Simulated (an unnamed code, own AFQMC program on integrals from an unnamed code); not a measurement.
# AlGeH2 (doublet): AFQMC on the coupled-cluster ladder at scale of all distances = 1.316, cc-pVDZ, part 2 of 2

unnamed code, Gaussian basis, and an in-house AFQMC program on its integrals; all values are calculated; cc-pVDZ, frozen cores. Earlier steps stand in the parts before.

## 12. CCSDT(Q) on ROHF

in.yaml

```yaml
crystal:
  periodic: [false, false, false]
  atoms:
    - {symbol: Ge, position_ang: [0.000000, 0.000000, 0.965202]}
    - {symbol: Al, position_ang: [0.000000, 0.000000, -2.343492]}
    - {symbol: H, position_ang: [0.000000, -1.809009, -3.413503]}
    - {symbol: H, position_ang: [0.000000, 1.809009, -3.413503]}
basis:
  gaussian: {orbitals: cc-pVDZ}
magnetization: {spin_polarized: false, initial_magnetization: 1}
correlation: {method: ccsdt_q, electrons: outside_noble_gas}
```

The run is started by

```sh
$ dft run in.yaml --threads 1 --pin off --events-out ev --progress --plain --max-ram 1382MiB
```

The program printed, shortened:

```text
Functional definition: HF
  name "HF"
  cite "Fock, Z. Phys. 61, 126 (1930) doi:10.1007/BF01340294"
  parent pbe
[...]
1034 factors; integrals over basis functions are off by at most 2.1e-7 eV
[...]
mean field -63082.90301909 eV, -2318.2539268243 hartree, gradient 2.6e-6 eV, S^2 0.750000; 11 other end points of the search recorded, 0 dependent functions left out
[...]
determinant -63082.90301909 eV, -2318.2539268243 hartree, with singles and doubles -63087.52547881 eV, -2318.4237990856 hartree
determinant -63082.84502939 eV, -2318.2517957420 hartree, with singles and doubles -63087.46001583 eV, -2318.4213933656 hartree
determinant -63081.31762477 eV, -2318.1956646574 hartree, with singles and doubles -63085.94151461 eV, -2318.3655894750 hartree
determinant -63081.12218647 eV, -2318.1884824323 hartree, with singles and doubles -63085.68422123 eV, -2318.3561341178 hartree
[...]
determinant -63079.73368908 eV, -2318.1374560944 hartree, with singles and doubles -63085.11250750 eV, -2318.3351240255 hartree
determinant -63082.90301909 eV, -2318.2539268243 hartree, with singles and doubles -63087.52596929 eV, -2318.4238171105 hartree
determinant -63082.84502939 eV, -2318.2517957420 hartree, with singles and doubles -63087.46048135 eV, -2318.4214104732 hartree
unrestricted determinant -63083.23671439 eV, -2318.2661899003 hartree, S^2 1.3362
19 core orbitals not correlated: weight in the atoms' cores, before any rotation towards them, 1.000 or more for the frozen orbitals, at most 0.000 for the correlated occupied ones
reference -63082.90301909 eV, -2318.2539268243 hartree; 5, 4 occupied and 31, 32 virtual orbitals, 1034 factors
second order -3.36595864 eV of doubles, -0.05528091 eV of singles
cycle   1  -4.17622792 eV  change   -7.5e-1 eV  update   1.0e-1
[...]
cycle  27  -4.85811880 eV  change   -2.3e-7 eV  update   5.3e-7
perturbative correction -0.01279789 eV, -0.0004703139 hartree
Total energy: -63087.77393579 eV, -2318.4329297111 hartree
```

Wall time 31 s (1 thread of Intel Xeon 6975P-C (Granite Rapids), shared host); peak memory 0.26 GiB.

From the report: correlation -4.8709 eV; T1 0.034; largest double amplitude 0.21.

## 13. Phaseless AFQMC, CISD trial on ROHF

It reads the integrals that the CCSD(T) run on this determinant wrote.

The run is started by

```sh
$ afqmc ham --method phaseless --trial cisd --walkers 60 --populations 1 --least-time 40 --time-step 0.005 --steps-per-block 50 --equilibration-blocks 40 --max-blocks 300 --target-error 0.00072 --factor-cut 1e-05 --start spin_pure --seed 862 --release-times 0.24,0.51,0.99,1.62,2.4 --release-step 0.03 --release-every 4 --taylor-order 6
```

The program printed:

```text
orbitals 36  electrons 5 4  factors 247 of 595
reference energy -2318.25392687 Eh
CCSD correlation -0.16988972 Eh in 16 cycles, weight of the determinant in the CISD state 0.8208
energy of the start -2318.423813 Eh
 block  time / (1/Eh)  mean weight  energy / Eh
     1     0.250  1.0007  -2318.421242
     2     0.500  1.0016  -2318.420776
     3     0.750  0.9995  -2318.421221
     4     1.000  1.0014  -2318.421665
     5     1.250  0.9991  -2318.422393
     6     1.500  0.9996  -2318.423400
     7     1.750  1.0007  -2318.424585
     8     2.000  0.9997  -2318.424275
     9     2.250  1.0003  -2318.424034
    10     2.500  1.0003  -2318.425998
    11     2.750  0.9983  -2318.428928
    16     4.000  1.0013  -2318.441016
    21     5.250  0.9991  -2318.430094
    26     6.500  1.0003  -2318.435463
    31     7.750  1.0012  -2318.437864
    36     9.000  1.0000  -2318.428455
    41    10.250  0.9989  -2318.429690
    46    11.500  0.9997  -2318.432552
    51    12.750  0.9996  -2318.430186
    56    14.000  0.9997  -2318.428942
    61    15.250  0.9998  -2318.429068
    66    16.500  0.9983  -2318.432232
    71    17.750  1.0007  -2318.426263
    76    19.000  1.0015  -2318.429299
    81    20.250  1.0006  -2318.436016
    86    21.500  0.9995  -2318.429524
    91    22.750  1.0005  -2318.434778
    96    24.000  1.0001  -2318.429935
   101    25.250  0.9991  -2318.425672
   106    26.500  0.9977  -2318.436718
   111    27.750  0.9999  -2318.429720
   116    29.000  0.9986  -2318.428584
   121    30.250  0.9988  -2318.431546
   126    31.500  0.9995  -2318.432661
   131    32.750  0.9995  -2318.432097
   136    34.000  0.9998  -2318.433490
   141    35.250  1.0001  -2318.432343
   146    36.500  0.9989  -2318.430002
   151    37.750  1.0023  -2318.428353
   156    39.000  1.0012  -2318.432691
   161    40.250  0.9992  -2318.428661
   166    41.500  1.0013  -2318.427497
   171    42.750  1.0012  -2318.424591
   176    44.000  0.9987  -2318.424904
   181    45.250  1.0013  -2318.429692
   186    46.500  0.9998  -2318.428952
   191    47.750  1.0005  -2318.437743
   196    49.000  1.0003  -2318.434416
blocks merged  error / Eh  count
     1  0.000242  160
     2  0.000314  80
     4  0.000393  40
     8  0.000454  20
    16  0.000493  10
released: time / (1/Eh)  energy / Eh  error  mean overlap
  0.24  -2318.431617  0.000629  0.9972
  0.51  -2318.431117  0.000582  1.0155
  0.99  -2318.431629  0.000624  1.0158
  1.62  -2318.431964  0.000729  1.0482
  2.40  -2318.432630  0.001012  1.0102
energy -2318.430923 +/- 0.000454 Eh
```

Energy -63087.7193 ± 0.0124 eV. Caveats: constraint bias not in the error.

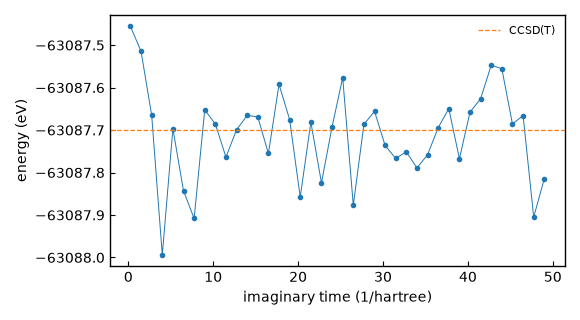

Block energies along the walk.

## 14. Phaseless AFQMC, single-determinant trial on ROHF

It reads the integrals that the CCSD(T) run on this determinant wrote.

The run is started by

```sh
$ afqmc ham --method phaseless --trial hf --walkers 120 --populations 1 --least-time 40 --time-step 0.005 --steps-per-block 20 --equilibration-blocks 160 --max-blocks 600 --target-error 0.00216 --factor-cut 1e-05 --start spin_pure --seed 1998 --taylor-order 6
```

The program printed:

```text
orbitals 36  electrons 5 4  factors 247 of 595
reference energy -2318.25392687 Eh
CCSD correlation -0.16988972 Eh in 16 cycles, weight of the determinant in the CISD state 0.8208
energy of the start -2318.253959 Eh
 block  time / (1/Eh)  mean weight  energy / Eh
     1     0.100  1.0003  -2318.274028
     2     0.200  1.0006  -2318.292871
     3     0.300  1.0003  -2318.305826
     4     0.400  1.0002  -2318.316603
     5     0.500  1.0013  -2318.332893
     6     0.600  0.9997  -2318.339988
     7     0.700  1.0018  -2318.350213
     8     0.800  1.0014  -2318.351184
     9     0.900  1.0000  -2318.355448
    10     1.000  1.0005  -2318.354829
    15     1.500  0.9991  -2318.370539
    29     2.900  0.9998  -2318.394824
    43     4.300  1.0010  -2318.414320
    57     5.700  1.0002  -2318.425416
    71     7.100  0.9985  -2318.434061
    85     8.500  1.0008  -2318.439151
    99     9.900  0.9999  -2318.427816
   113    11.300  0.9997  -2318.419570
   127    12.700  0.9992  -2318.423750
   141    14.100  0.9996  -2318.402882
   155    15.500  1.0003  -2318.417824
   169    16.900  0.9998  -2318.442744
   183    18.300  1.0002  -2318.423145
   197    19.700  0.9910  -2318.415566
   211    21.100  0.9991  -2318.411706
   225    22.500  0.9992  -2318.426610
   239    23.900  0.9990  -2318.413200
   253    25.300  1.0013  -2318.417935
   267    26.700  0.9992  -2318.427893
   281    28.100  1.0002  -2318.401535
   295    29.500  0.9999  -2318.437650
   309    30.900  1.0005  -2318.442174
   323    32.300  1.0006  -2318.433169
   337    33.700  0.9999  -2318.424579
   351    35.100  0.9987  -2318.423473
   365    36.500  0.9993  -2318.441083
   379    37.900  0.9995  -2318.434785
   393    39.300  1.0005  -2318.414303
   407    40.700  1.0011  -2318.397789
   421    42.100  0.9999  -2318.404926
   435    43.500  1.0006  -2318.414907
   449    44.900  0.9997  -2318.413800
   463    46.300  0.9991  -2318.411545
   477    47.700  1.0001  -2318.471971
   491    49.100  0.9997  -2318.413463
   505    50.500  1.0000  -2318.435300
   519    51.900  1.0008  -2318.438061
   533    53.300  1.0005  -2318.437254
   547    54.700  0.9995  -2318.410976
blocks merged  error / Eh  count
     1  0.000671  400
     2  0.000885  200
     4  0.001173  100
     8  0.001553  50
    16  0.001979  25
    32  0.002052  12
energy -2318.423962 +/- 0.001979 Eh
```

Energy -63087.5299 ± 0.0539 eV. The run doesn't count as converged. Caveats: constraint bias not in the error; error not settled.

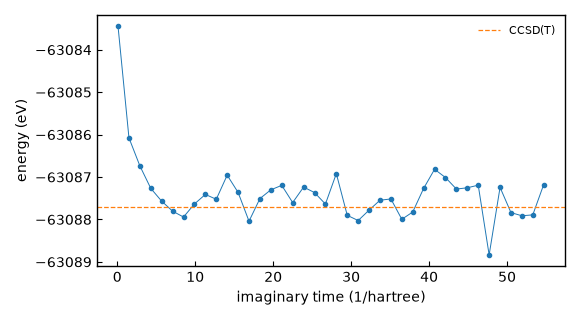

Block energies along the walk.

## 15. All levels side by side

On the UHF determinant, counted from CCSDT(Q) (a yardstick, not exact):

```csv
level,energy (eV),from CCSDT(Q) (kcal/mol),statistical error (kcal/mol)
HF,-63083.2367,+104.64,
MP2,-63086.1595,+37.24,
CCSD,-63087.5109,+6.08,
CCSD(T),-63087.6701,+2.40,
CCSDT(Q),-63087.7744,0.00,
"Phaseless AFQMC, CISD trial, step 0.005, 60 walkers",-63087.7424,+0.74,0.34
```

On the ROHF determinant, counted from CCSDT(Q) (a yardstick, not exact):

```csv
level,energy (eV),from CCSDT(Q) (kcal/mol),statistical error (kcal/mol)
HF,-63082.9030,+112.33,
MP2,-63086.3242,+33.43,
CCSD,-63087.5260,+5.72,
CCSD(T),-63087.6996,+1.71,
CCSDT(Q),-63087.7739,0.00,
"Phaseless AFQMC, CISD trial, step 0.005, 60 walkers",-63087.7193,+1.26,0.29
```

The functionals' totals stand on their own zeros and serve differences with other points: PBE -63129.950 eV; r2SCAN -63140.904 eV; PBE0 -63131.808 eV; B3LYP -63144.211 eV; wB97M-V -63138.177 eV; B2PLYP -63127.345 eV.

## 16. Outcome

This closing draws on all 2 parts.

| quantity | value |
| --- | --- |
| CCSD(T) on UHF from CCSDT(Q) | +2.40 kcal/mol |
| Phaseless AFQMC, CISD trial on UHF from CCSDT(Q) | +0.74 ± 0.34 kcal/mol |
| CCSD(T) on ROHF from CCSDT(Q) | +1.71 kcal/mol |
| Phaseless AFQMC, CISD trial on ROHF from CCSDT(Q) | +1.26 ± 0.29 kcal/mol |

**Reading.** On UHF the phaseless walk with the CISD trial lies +0.74 kcal/mol from CCSDT(Q), within three error bars. On ROHF the phaseless walk with the CISD trial lies +1.26 kcal/mol from CCSDT(Q), 4 times its error bar. Error bars are statistical and leave out the constraint, the time step and what remains of the start.
